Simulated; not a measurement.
## Be_Ca (+1) in a 54-atom cell of CaO (Fm-3m)

Aim: the structure, spin and electronic states of Be_Ca in CaO (Fm-3m) with charge +1. The model is a cell of 54 host atoms with 1 Ca taken out and 1 Be put in.

Main program and level: unnamed code; plane-wave PAW DFT, r2SCAN; relaxation and single points of a defect supercell at fixed charge in a uniform background.

## 1. Set-up

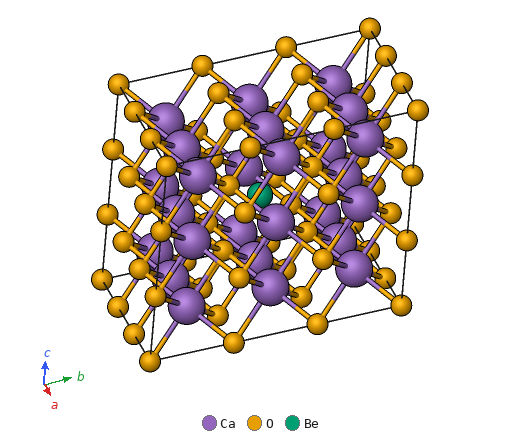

The cell as given, slightly off an axis (calcium purple, oxygen orange, beryllium teal). Bonds to atoms that aren't drawn are left out. Some periodic images of atoms are drawn too.

The cell holds 54 atoms: 26 Ca, 27 O and 1 Be. Its edges and angles: a = 10.173 Å, b = 10.173 Å, c = 10.173 Å, α = 60.0°, β = 60.0°, γ = 60.0°. It derives from CaO (space group Fm-3m). Nearest the centre at fractional (0.667, 0.667, 0.333): Be51 at 0.00 Å, O32 at 2.40 Å, O28 at 2.40 Å, O44 at 2.40 Å, O34 at 2.40 Å, O46 at 2.40 Å, O50 at 2.40 Å, Ca45 at 3.39 Å. The cell carries charge +1.

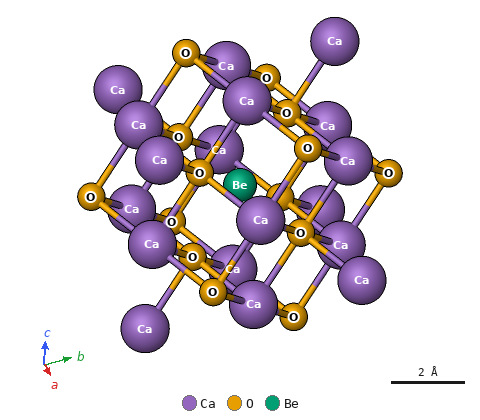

The atoms within 5 Å of the centre.

Screening for the image-charge correction: ε∞ = 3.85, ε0 = 16.67, computed on the host (DFPT, PBEsol, on the r2SCAN cell), and a cell off the functional's own equilibrium shifts the ionic part.

The cell's shortest repeat is 10.2 Å.

The run is spin-polarised, with the moment locked to 1 μB.

## 2. Relaxation, r2SCAN

Random displacements of about 0.05 Å break the site symmetry at the start, so that the relaxation can reach a distorted minimum if there is one. Forces are taken at one point at (¼, ¼, ¼). The cell holds 1 electron fewer than the neutral one, with a uniform background that keeps it neutral on the whole. The electron count is odd, so at least one spin is unpaired; this run locks the moment at 1 μB.

Contents of qp1_M1.relax/input.yaml:

```yaml
crystal:
  lattice:
    - [0.0, 7.19307716, 7.19307716]
    - [7.19307716, 0.0, 7.19307716]
    - [7.19307716, 7.19307716, 0.0]
  atoms:
    - { symbol: Ca, position: [0.0, 0.0, 0.0] }
    - { symbol: O, position: [0.16666667, 0.16666667, 0.16666667] }
    - { symbol: Ca, position: [0.0, 0.0, 0.33333333] }
    - { symbol: O, position: [0.16666667, 0.16666667, 0.5] }
    - { symbol: Ca, position: [0.0, 0.0, 0.66666667] }
    - { symbol: O, position: [0.16666667, 0.16666667, 0.83333333] }
    - { symbol: Ca, position: [0.0, 0.33333333, 0.0] }
    - { symbol: O, position: [0.16666667, 0.5, 0.16666667] }
    - { symbol: Ca, position: [0.0, 0.33333333, 0.33333333] }
    - { symbol: O, position: [0.16666667, 0.5, 0.5] }
    - { symbol: Ca, position: [0.0, 0.33333333, 0.66666667] }
    - { symbol: O, position: [0.16666667, 0.5, 0.83333333] }
    - { symbol: Ca, position: [0.0, 0.66666667, 0.0] }
    - { symbol: O, position: [0.16666667, 0.83333333, 0.16666667] }
    - { symbol: Ca, position: [0.0, 0.66666667, 0.33333333] }
    - { symbol: O, position: [0.16666667, 0.83333333, 0.5] }
    - { symbol: Ca, position: [0.0, 0.66666667, 0.66666667] }
    - { symbol: O, position: [0.16666667, 0.83333333, 0.83333333] }
    - { symbol: Ca, position: [0.33333333, 0.0, 0.0] }
    - { symbol: O, position: [0.5, 0.16666667, 0.16666667] }
    - { symbol: Ca, position: [0.33333333, 0.0, 0.33333333] }
    - { symbol: O, position: [0.5, 0.16666667, 0.5] }
    - { symbol: Ca, position: [0.33333333, 0.0, 0.66666667] }
    - { symbol: O, position: [0.5, 0.16666667, 0.83333333] }
    - { symbol: Ca, position: [0.33333333, 0.33333333, 0.0] }
    - { symbol: O, position: [0.5, 0.5, 0.16666667] }
    - { symbol: Ca, position: [0.33333333, 0.33333333, 0.33333333] }
    - { symbol: O, position: [0.5, 0.5, 0.5] }
    - { symbol: Ca, position: [0.33333333, 0.33333333, 0.66666667] }
    - { symbol: O, position: [0.5, 0.5, 0.83333333] }
    - { symbol: Ca, position: [0.33333333, 0.66666667, 0.0] }
    - { symbol: O, position: [0.5, 0.83333333, 0.16666667] }
    - { symbol: Ca, position: [0.33333333, 0.66666667, 0.33333333] }
    - { symbol: O, position: [0.5, 0.83333333, 0.5] }
    - { symbol: Ca, position: [0.33333333, 0.66666667, 0.66666667] }
    - { symbol: O, position: [0.5, 0.83333333, 0.83333333] }
    - { symbol: Ca, position: [0.66666667, 0.0, 0.0] }
    - { symbol: O, position: [0.83333333, 0.16666667, 0.16666667] }
    - { symbol: Ca, position: [0.66666667, 0.0, 0.33333333] }
    - { symbol: O, position: [0.83333333, 0.16666667, 0.5] }
    - { symbol: Ca, position: [0.66666667, 0.0, 0.66666667] }
    - { symbol: O, position: [0.83333333, 0.16666667, 0.83333333] }
    - { symbol: Ca, position: [0.66666667, 0.33333333, 0.0] }
    - { symbol: O, position: [0.83333333, 0.5, 0.16666667] }
    - { symbol: Ca, position: [0.66666667, 0.33333333, 0.33333333] }
    - { symbol: O, position: [0.83333333, 0.5, 0.5] }
    - { symbol: Ca, position: [0.66666667, 0.33333333, 0.66666667] }
    - { symbol: O, position: [0.83333333, 0.5, 0.83333333] }
    - { symbol: Ca, position: [0.66666667, 0.66666667, 0.0] }
    - { symbol: O, position: [0.83333333, 0.83333333, 0.16666667] }
    - { symbol: Be, position: [0.66666667, 0.66666667, 0.33333333] }
    - { symbol: O, position: [0.83333333, 0.83333333, 0.5] }
    - { symbol: Ca, position: [0.66666667, 0.66666667, 0.66666667] }
    - { symbol: O, position: [0.83333333, 0.83333333, 0.83333333] }
  host:
    repeats: [3, 3, 3]
    atoms:
      - { symbol: Ca, position: [0.0, 0.0, 0.0] }
      - { symbol: O, position: [0.5, 0.5, 0.5] }
total_charge: 1
basis:
  ecutwfc: 500
  xc_grid: 2
hamiltonian:
  xc: r2scan
  pseudopotentials: { kind: paw, paw: { folder: soft_1 } }
kpoints:
  mp_grid: { grid: [1, 1, 1], shift: [0.25, 0.25, 0.25] }
magnetization:
  spin_polarized: true
  initial_magnetization: 1
  spin_locking: { lock_magnetization: hard }
scf:
  occupations: { method: fixed }
  max_iter: 100
output:
  forces: true
  charged_corrections:
    epsilon: 3.85
    static_epsilon: 16.67
    defect_position: [0.666667, 0.666667, 0.333333]
relax:
  f_tol: 0.02
  max_steps: 80
  random_displacement: { amplitude: 0.05, seed: 2274 }
checkpoint:
  write: "../qp1_M1.relax.run"
  compress: false
  write_wavefunctions: true
  write_every: 100000
```

Command:

```console
$ dft run input.yaml --threads 4 --pin off --max-ram 7536MiB --backend cpu --events-out ev --progress --plain --runs-dir out
```

Numbers of over 12 decimals in the logs are rounded to 6 here.

Log:

```text
[... repeated set-up lines and file paths are left out, and long positions are rounded to six places ...]
Warning: This run holds its total moment fixed (magnetization.spin_locking.lock_magnetization: hard) and mixes its density by anderson or broyden (scf.mixing.algorithm, typed or taken by auto). [...]
Engine: dft, x86_64-unknown-linux-gnu
Pseudopotentials: kind: paw
Pseudopotential: Ca, paw, valence charge 10, recommended cutoff 500 eV (meta_gga), soft_1/Ca.paw
Pseudopotential: O, paw, valence charge 6, recommended cutoff 500 eV (meta_gga), soft_1/O.paw
Pseudopotential: Be, paw, valence charge 2, recommended cutoff 500 eV (meta_gga), soft_1/Be.paw
Functional definition: r2SCAN
  parameter k0 = 0.174
  parameter k1 = 0.065
  parameter a1 = 4.9479
  exchange = r2scan_x(k0 = k0, k1 = k1, a1 = a1)
  correlation = r2scan_c
Crystal: 54 atoms, lattice volume = 744.345 Å³
Basis set: ecut = 500 eV, 18883 PW (Γ), exchange–correlation on 150×150×150 points (8 copies of the dense FFT grid, shifted against one another)
Bands: 266, of which v1, the nominal top of the filled ones, is band 212 counted from 1 (211 counted from 0)
Symmetry: 1 space group operations
k-points: 1
Non-local potential: Ca, projectors of the file, l = 0: 3, l = 1: 2, l = 2: 2
Non-local potential: O, projectors of the file, l = 0: 2, l = 1: 2, l = 2: 1
Non-local potential: Be, projectors of the file, l = 0: 2, l = 1: 2, l = 2: 1
PAW form: soft (Blöchl's): semilocal exchange-correlation on the pseudo side does not see the compensation charge
PAW frozen core: Ca, regenerated for the run's functional (the file was generated under x = pbe(κ = 0.804, μ = 0.219515), c = pbe(β = 0.066725))
PAW frozen core: O, regenerated for the run's functional (the file was generated under x = pbe(κ = 0.804, μ = 0.219515), c = pbe(β = 0.066725))
PAW frozen core: Be, regenerated for the run's functional (the file was generated under x = pbe(κ = 0.804, μ = 0.219515), c = pbe(β = 0.066725))
PAW one-centre angular grid: Ca, 302 points (default); XC on 160 Gauss nodes
PAW one-centre angular grid: O, 302 points (default); XC on 160 Gauss nodes
PAW one-centre angular grid: Be, 302 points (default); XC on 224 Gauss nodes
Initial density: superposition of atomic densities (chi_scale 0.1, normalization cell, long waves kept (reshape's long-wave potential 0.20 eV rms))
Starting moments: Σ|m| = 1 μB on 54 of 54 sites
Initial wavefunctions: pseudopotential atomic-orbital guess
Functional: x = r2scan, c = r2scan; τ floored in thin density (d = 2e-4 eV/Å³)
SCF iter   1: F=—  HF=-62923.256632 eV  |F-HF|=—  |Δ(HF+E_count)|=         —  Δρ=4.70e-2 (↑4.28e-2 ↓4.70e-2)  dr2=6.87e1  dr2_τ=3.61e-1  dr2_m=2.32e-1  M=1.000 μB ∫|m|=1.078 μB  β_m=1.20  ethr=3.10e-3  ⟨swp⟩=5.0  Hψ=1630  notcnv=0  defer=108
preconditioner: auto → Resta (q_TF=auto, 2.483 Å⁻¹)  ε∞=3.1  [insulator: Δε(μ)=0.050 eV  Ē_g=18.245 eV  n_scr=180 (ndim 8)  ℏωp=26.2 eV  f_vac=0.000  ε∞_Penn≈3.1]
spin=Collinear: Resta preconditioning applied to the charge; magnetization (m = ρ↑ − ρ↓) channel mixes plain (no charge-response kernel on spin).
SCF iter   2: F=—  HF=-62914.361390 eV  |F-HF|=—  |Δ(HF+E_count)|=    8.90e0  Δρ=2.12e-2 (↑2.03e-2 ↓2.12e-2)  dr2=1.73e1  dr2_τ=2.36e-1  dr2_m=1.24e-1  M=1.000 μB ∫|m|=1.166 μB  β_m=1.20  ethr=3.10e-3  ⟨swp⟩=10.0  Hψ=1839  notcnv=0  defer=102  κ⁻¹=1.0e0(r=1)
SCF iter   3: F=—  HF=-62912.591455 eV  |F-HF|=—  |Δ(HF+E_count)|=    1.77e0  Δρ=1.32e-2 (↑1.26e-2 ↓1.32e-2)  dr2=6.38e0  dr2_τ=5.77e-2  dr2_m=4.11e-2  M=1.000 μB ∫|m|=1.243 μB  β_m=1.20  ethr=3.10e-3  ⟨swp⟩=2.0  Hψ=736  notcnv=0  defer=102  κ⁻¹=8.1e-2(r=2)
SCF iter   4: F=—  HF=-62912.985149 eV  |F-HF|=—  |Δ(HF+E_count)|=   3.94e-1  Δρ=6.81e-3 (↑6.56e-3 ↓6.81e-3)  dr2=1.29e0  dr2_τ=1.88e-2  dr2_m=2.21e-2  M=1.000 μB ∫|m|=1.301 μB  β_m=1.20  ethr=1.51e-3  ⟨swp⟩=3.0  Hψ=882  notcnv=0  defer=104  κ⁻¹=2.6e-2(r=3)
SCF iter   5: F=—  HF=-62913.251825 eV  |F-HF|=—  |Δ(HF+E_count)|=   2.67e-1  Δρ=3.78e-3 (↑3.78e-3 ↓3.73e-3)  dr2=3.09e-1  dr2_τ=6.76e-3  dr2_m=2.41e-3  M=1.000 μB ∫|m|=1.275 μB  β_m=1.20  ethr=3.05e-4  ⟨swp⟩=3.0  Hψ=744  notcnv=0  defer=108  κ⁻¹=8.7e-3(r=4)
SCF iter   6: F=—  HF=-62913.346022 eV  |F-HF|=—  |Δ(HF+E_count)|=   9.42e-2  Δρ=2.19e-3 (↑2.16e-3 ↓2.19e-3)  dr2=9.52e-2  dr2_τ=2.07e-3  dr2_m=2.96e-4  M=1.000 μB ∫|m|=1.274 μB  β_m=1.20  ethr=7.30e-5  ⟨swp⟩=7.0  Hψ=764  notcnv=0  defer=102  κ⁻¹=1.0e-3(r=5)
SCF iter   7: F=—  HF=-62913.369966 eV  |F-HF|=—  |Δ(HF+E_count)|=   2.39e-2  Δρ=9.36e-4 (↑8.65e-4 ↓9.36e-4)  dr2=1.53e-2  dr2_τ=3.73e-4  dr2_m=5.11e-4  M=1.000 μB ∫|m|=1.272 μB  β_m=1.20  ethr=2.25e-5  ⟨swp⟩=3.0  Hψ=602  notcnv=0  defer=105  κ⁻¹=4.0e-4(r=6)
SCF iter   8: F=—  HF=-62913.375241 eV  |F-HF|=—  |Δ(HF+E_count)|=   5.28e-3  Δρ=3.53e-4 (↑3.40e-4 ↓3.53e-4)  dr2=2.15e-3  dr2_τ=5.82e-5  dr2_m=3.10e-5  M=1.000 μB ∫|m|=1.271 μB  β_m=1.20  ethr=3.63e-6  ⟨swp⟩=2.5  Hψ=677  notcnv=0  defer=105  κ⁻¹=1.0e-4(r=7)
SCF iter   9: F=—  HF=-62913.377759 eV  |F-HF|=—  |Δ(HF+E_count)|=   2.52e-3  Δρ=2.30e-4 (↑2.04e-4 ↓2.30e-4)  dr2=6.15e-4  dr2_τ=2.24e-5  dr2_m=1.85e-5  M=1.000 μB ∫|m|=1.269 μB  β_m=1.20  ethr=5.08e-7  ⟨swp⟩=2.5  Hψ=671  notcnv=0  defer=105  κ⁻¹=1.5e-5(r=8)
SCF iter  10: F=—  HF=-62913.378069 eV  |F-HF|=—  |Δ(HF+E_count)|=   3.10e-4  Δρ=1.55e-4 (↑1.40e-4 ↓1.55e-4)  dr2=2.62e-4  dr2_τ=9.60e-6  dr2_m=2.49e-6  M=1.000 μB ∫|m|=1.269 μB  β_m=1.20  ethr=1.45e-7  ⟨swp⟩=2.5  Hψ=639  notcnv=0  defer=105  κ⁻¹=1.8e-5(r=8)
SCF iter  11: F=—  HF=-62913.378305 eV  |F-HF|=—  |Δ(HF+E_count)|=   2.36e-4  Δρ=8.70e-5 (↑5.63e-5 ↓8.70e-5)  dr2=6.55e-5  dr2_τ=1.65e-6  dr2_m=3.84e-6  M=1.000 μB ∫|m|=1.268 μB  β_m=1.20  ethr=6.19e-8  ⟨swp⟩=2.0  Hψ=857  notcnv=0  defer=105  κ⁻¹=6.1e-6(r=8)
SCF iter  12: F=—  HF=-62913.378337 eV  |F-HF|=—  |Δ(HF+E_count)|=   3.14e-5  Δρ=5.40e-5 (↑2.97e-5 ↓5.40e-5)  dr2=2.16e-5  dr2_τ=2.26e-7  dr2_m=1.56e-6  M=1.000 μB ∫|m|=1.268 μB  β_m=1.20  ethr=1.55e-8  ⟨swp⟩=2.0  Hψ=622  notcnv=0  defer=105  κ⁻¹=1.5e-5(r=8)
SCF iter  13: F=—  HF=-62913.378342 eV  |F-HF|=—  |Δ(HF+E_count)|=   5.21e-6  Δρ=4.66e-5 (↑2.47e-5 ↓4.66e-5)  dr2=1.59e-5  dr2_τ=8.41e-8  dr2_m=9.39e-7  M=1.000 μB ∫|m|=1.268 μB  β_m=1.20  ethr=2.36e-9  ⟨swp⟩=3.0  Hψ=1150  notcnv=0  κ⁻¹=1.2e-5(r=8)
SCF iter  14: F=—  HF=-62913.378347 eV  |F-HF|=—  |Δ(HF+E_count)|=   4.65e-6  Δρ=4.12e-5 (↑2.34e-5 ↓4.12e-5)  dr2=1.23e-5  dr2_τ=9.34e-8  dr2_m=6.50e-7  M=1.000 μB ∫|m|=1.268 μB  β_m=1.20  ethr=3.77e-9  ⟨swp⟩=2.0  Hψ=622  notcnv=0  defer=105  κ⁻¹=9.1e-6(r=8)
[...]
SCF iter   6: F=—  HF=-62916.459691 eV  |F-HF|=—  |Δ(HF+E_count)|=   2.66e-5  Δρ=5.49e-5 (↑3.41e-5 ↓5.49e-5)  dr2=4.84e-5  dr2_τ=1.20e-6  dr2_m=4.53e-6  M=1.000 μB ∫|m|=1.244 μB  β_m=1.20  ethr=9.83e-8  ⟨swp⟩=1.5  Hψ=514  notcnv=0  defer=98  κ⁻¹=1.3e-3(r=5)
SCF iter   7: F=—  HF=-62916.461113 eV  |F-HF|=—  |Δ(HF+E_count)|=   1.42e-3  Δρ=4.89e-5 (↑1.83e-5 ↓4.89e-5)  dr2=2.96e-5  dr2_τ=5.42e-7  dr2_m=3.18e-6  M=1.000 μB ∫|m|=1.244 μB  β_m=1.20  ethr=1.14e-8  ⟨swp⟩=2.5  Hψ=731  notcnv=0  defer=98  κ⁻¹=1.1e-4(r=6)
SCF iter   8: F=—  HF=-62916.461113 eV  |F-HF|=—  |Δ(HF+E_count)|=   2.74e-7  Δρ=3.66e-5 (↑1.21e-5 ↓3.66e-5)  dr2=1.54e-5  dr2_τ=3.38e-7  dr2_m=2.08e-6  M=1.000 μB ∫|m|=1.244 μB  β_m=1.20  ethr=6.99e-9  ⟨swp⟩=2.0  Hψ=571  notcnv=0  defer=98  κ⁻¹=8.2e-5(r=7)
SCF iter   9: F=—  HF=-62916.461113 eV  |F-HF|=—  |Δ(HF+E_count)|=   2.24e-7  Δρ=1.54e-5 (↑7.89e-6 ↓1.54e-5)  dr2=3.27e-6  dr2_τ=6.69e-8  dr2_m=2.65e-7  M=1.000 μB ∫|m|=1.244 μB  β_m=1.20  ethr=3.65e-9  ⟨swp⟩=1.5  Hψ=514  notcnv=0  defer=98  κ⁻¹=1.8e-5(r=8)
SCF iter  10: F=—  HF=-62916.461113 eV  |F-HF|=—  |Δ(HF+E_count)|=   1.30e-7  Δρ=5.63e-6 (↑3.10e-6 ↓5.63e-6)  dr2=4.12e-7  dr2_τ=9.28e-9  dr2_m=3.28e-8  M=1.000 μB ∫|m|=1.244 μB  β_m=1.20  ethr=7.74e-10  ⟨swp⟩=2.0  Hψ=562  notcnv=0  defer=98  κ⁻¹=1.2e-5(r=8)
SCF iter  11: F=—  HF=-62916.461113 eV  |F-HF|=—  |Δ(HF+E_count)|=   5.72e-8  Δρ=2.17e-6 (↑1.93e-6 ↓2.17e-6)  dr2=6.49e-8  dr2_τ=2.09e-9  dr2_m=2.24e-9  M=1.000 μB ∫|m|=1.244 μB  β_m=1.20  ethr=2.36e-11  ⟨swp⟩=2.0  Hψ=1397  notcnv=0  κ⁻¹=1.2e-5(r=8)
SCF iter  12: F=-62916.461113 eV  HF=-62916.461113 eV  |F-HF|=8.19e-9  |Δ(HF+E_count)|=   2.57e-8  Δρ=1.25e-6 (↑1.18e-6 ↓1.25e-6)  dr2=2.15e-8  dr2_τ=7.23e-10  dr2_m=4.05e-10  M=1.000 μB ∫|m|=1.244 μB  ethr=1.53e-11  ⟨swp⟩=2.5  Hψ=965  notcnv=0
SCF 11 converged in 12 iterations: F = -62916.461113 eV  dr2 = 2.15e-8
relax step  11: F+E_penalty+E_count = -62916.46111302 eV  Δ(F+E_penalty+E_count) = -1.188e-3 eV  max|allowed force component| = 6.167e-3 eV/Å  Δτ_max = 0.0069 Å  (12 SCF iters, accepted)
NSCF: frozen V_eff on 1 k-points
the band table was solved once a step of the walk had ended and its energy, with any forces and stress, was formed, with the checks that follow a solve (2485 applications of the Hamiltonian). They found nothing against the state; [...]
iter 1 solved again at ethr=5.13e-12 eV; its pass at ethr=3.10e-3 eV (dr2=2.17e-8 eV) is discarded
SCF iter   1: F=—  HF=-62916.461113 eV  |F-HF|=—  |Δ(HF+E_count)|=         —  Δρ=1.25e-6 (↑1.18e-6 ↓1.25e-6)  dr2=2.15e-8  dr2_τ=7.23e-10  dr2_m=4.09e-10  M=1.000 μB ∫|m|=1.244 μB  β_m=1.20  ethr=5.13e-12  ⟨swp⟩=1.0  Hψ=1476  notcnv=0
SCF iter   2: F=-62916.461113 eV  HF=-62916.461113 eV  |F-HF|=7.10e-9  |Δ(HF+E_count)|=   4.70e-9  Δρ=8.81e-7 (↑8.56e-7 ↓8.81e-7)  dr2=1.10e-8  dr2_τ=3.78e-10  dr2_m=8.82e-11  M=1.000 μB ∫|m|=1.244 μB  ethr=5.07e-12  ⟨swp⟩=2.0  Hψ=911  notcnv=0
SCF 12 converged in 2 iterations: F = -62916.461113 eV  dr2 = 1.10e-8
NSCF: frozen V_eff on 1 k-points
the band table was solved once a step of the walk had ended and its energy, with any forces and stress, was formed, with the checks that follow a solve (1746 applications of the Hamiltonian). They found nothing against the state; [...]
SCF converged after 2 iterations
Stability not checked: this state was not tested for a lower state beside it, because the mixer in use, unlike msr1, does not test its closes by its own steps (another_mixer; see scf.mixing.algorithm and scf.lower_state_search)
Magnetization: 1.0000 μB (212.0000 up, 211.0000 down)
Absolute magnetization: 1.2455 μB (∫|ρ↑−ρ↓|, with the PAW one-centre terms)
Spin contamination: 0.0030 ħ² per cell (⟨S²⟩ above its minimum at these occupations)
Per-site moments (μB) at R_I (Å): [(0.000226057, 0.932224), (0.024664, 0.958194), (-0.000987097, 0.983322), [... 51 left out ...]
Free energy (F): -62916.461113 eV
Harris-Foulkes:  -62916.461113 eV  (|F-HF|=7.10e-9)
Internal energy: -62916.461113 eV  (E = F + TS)
E sigma→0 (E₀):  -62916.461113 eV
Fermi energy:    7.101210 (↑ 7.055040, ↓ 7.101210) eV
--- Per-component energies (eV) ---
  E_band       = -3048.975194
  E_kinetic    = 11266.372579
  E_local      = -24066.619436  (includes V_loc(G=0)·N_el)
  E_nonlocal   = 3727.633857
  E_hartree    = 8051.002970
  E_xc         = -5283.370678
  E_vxc        = -7520.223549  (∫ρ·V_xc dr)
  E_paw        = -27153.706915  (= ΣΔE_a)
  E_vpaw       = -3021.219759  (= ΣTr[D̂ρ^β])
  E_aug_tail   = 0.007235  (compensation charges beyond the density's cutoff)
  E_vtau       = 463.068566  (kinetic-family band-sum trace: ∫τ·v_τ [+ j·A + Jᵃ·Aᵃ] dr)
  E_ewald      = -29451.168984
  E_core_change = -6.611741  (= ΣΔE_core)
  E_smearing   = -0.000000  (= −TS)
  E_closure    = -0.000000  (closes the sum)
  E_deformation_potential = 18.921423  (in the stress; not in F)
  Σ components = -62916.461113   (vs F -62916.461113, Δ=0.00e0)
--- Forces (eV/Å), atoms counted from 1 ---
  atom   1  Ca     0.00036426    -0.00209653     0.00527699
  atom   2  O     -0.00158797     0.00333555     0.00041401
  [... 25 atoms left out ...]
  atom  28  O      0.00013248    -0.00102757     0.00166223
  [... 3 atoms left out ...]
  atom  32  O     -0.00133381    -0.00029657    -0.00002190
  [... 1 atom left out ...]
  atom  34  O      0.00127109     0.00081361     0.00142870
  atom  35  Ca    -0.00215728    -0.00002969    -0.00318789
  [... 8 atoms left out ...]
  atom  44  O      0.00164007    -0.00049815     0.00057665
  atom  45  Ca    -0.00022658     0.00428435     0.00004532
  atom  46  O      0.00167617    -0.00130577     0.00267997
  [... 2 atoms left out ...]
  atom  49  Ca    -0.00334770     0.00096025     0.00370682
  atom  50  O     -0.00106016     0.00125828     0.00060134
  atom  51  Be    -0.00550908    -0.00020349    -0.00097559
  [... 3 atoms left out ...]
  max |Σ_I F_I| component: 1.45e-2 eV/Å
--- Charged-cell corrections in eV (Makov–Payne, q = +1.000 e, ε = 16.670) ---
  F (periodic)     = -62916.461113  (uncorrected; the corrections below are reported, never added to it)
  E_corr1          = +0.137647  (monopole, q²α_M/2εL)
  F Makov-Payne    = -62916.323466  (F + E_corr1; no measured alignment; for a localised charge, not one spread in a band: unchecked)
  no potential alignment in this run, which stands beside a crystal: run the host's input off dft write-host-input, and read the two finished runs by dft place-levels (neither reads a slab, a wire or a sheet, whose cell leaves a vacuum)
--- Band table (eV) ---
  k-point 0 ↑: bands = ["-32.1068", "-32.0828", "-32.0672", "-31.8884", [... 258 left out ...] "15.5565", "15.5724", "15.5850", "15.6277"]
  k-point 0 ↓: bands = ["-32.1077", "-32.0836", "-32.0687", "-31.8914", [... 258 left out ...] "15.5630", "15.5761", "15.5948", "15.6303"]
--- Relaxed structure (11 steps of the walk, 10 accepted, 0 SCFs on fresh bases) ---
  F+E_penalty+E_count = -62916.46111302 eV   max|allowed force component| = 6.167e-3 eV/Å
  atoms:
    - { symbol: Ca, position: [0.002003, 0.005974, -0.003923] }
    - { symbol: O, position: [0.163328, 0.170948, 0.164001] }
    [... 25 atoms left out ...]
    - { symbol: O, position: [0.538030, 0.510510, 0.475582] }
    [... 3 atoms left out ...]
    - { symbol: O, position: [0.487438, 0.848574, 0.152379] }
    [... 1 atom left out ...]
    - { symbol: O, position: [0.487867, 0.847942, 0.510709] }
    - { symbol: Ca, position: [0.341029, 0.669477, 0.660543] }
    [... 8 atoms left out ...]
    - { symbol: O, position: [0.810555, 0.510545, 0.203048] }
    - { symbol: Ca, position: [0.668035, 0.324986, 0.333014] }
    - { symbol: O, position: [0.810199, 0.511116, 0.475196] }
    [... 2 atoms left out ...]
    - { symbol: Ca, position: [0.661420, 0.671259, 0.006774] }
    - { symbol: O, position: [0.845838, 0.847960, 0.152776] }
    - { symbol: Be, position: [0.706880, 0.548470, 0.371942] }
    [... 3 atoms left out ...]
```

Wall time 3.9 min (4 threads of Intel Xeon Platinum 8559C (Emerald Rapids), shared host); peak memory 3.2 GiB; 15 min of CPU time.

(Part 1 of 2 ends here.)

[Logs are printed without paths, hosts, clocks, repeated set-up lines and the standing remarks that a program may print on its own settings, such as how far it seeks lower states.]

[Hosts, paths, dates, database ids (printed as entryN), source tags and the programs' standing remarks are cut or masked in the printed files.]

[A defect's name tells the site on which it was built; relaxed atoms can leave that site.]

[For some hosts the program warned that the k-mesh of the response run may be too coarse for force constants and the static dielectric constant; such warnings are not shown here.]
